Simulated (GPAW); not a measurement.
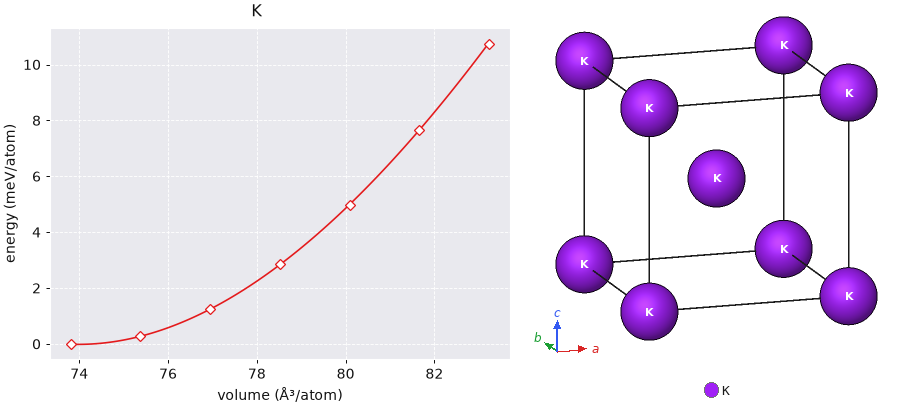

Plotted: energy against volume for K, space group Im-3m (No. 229). The conventional cell is drawn beside the plot.

Cell as given: a = 4.672 Å, b = 4.672 Å, c = 4.672 Å, α = 109.47°, β = 109.47°, γ = 109.47°; 1 atom.

Calculation (GPAW 26.7.0): PAW DFT in plane waves, on a grid or in atomic orbitals, no spin polarisation; energies at scaled volumes of the given cell, shape and fractions fixed, counted from the fit's minimum, third-order Birch-Murnaghan fit. Level: r2SCAN with D3(BJ).

k mesh 7×7×7; occupations Fermi–Dirac; smearing width 0.05 eV; potentials GPAW PAW data sets (gpaw data 1.2.1); wave cutoff 600 eV; program settings basis pw.

How stiff is the solid, and where is its volume at rest?

A third-order Birch–Murnaghan fit gives V0 = 73.98 Å³/atom, B0 = 3.6 GPa and B′ = 3.7.

Note: the fit and the printed pressures don't fully agree, or the minimum lies near the end of the range.

The computed values:

```tsv
volume (Å³/atom)	energy (meV/atom)
73.81	0.00
75.38	0.29
76.95	1.25
78.52	2.85
80.09	4.99
81.66	7.64
83.23	10.75
```

Timing: the r2SCAN+D3(BJ) equation of state behind this took 4.4 min of wall time on one thread of Arm Neoverse V1. The host was shared with other jobs, which can slow a run.
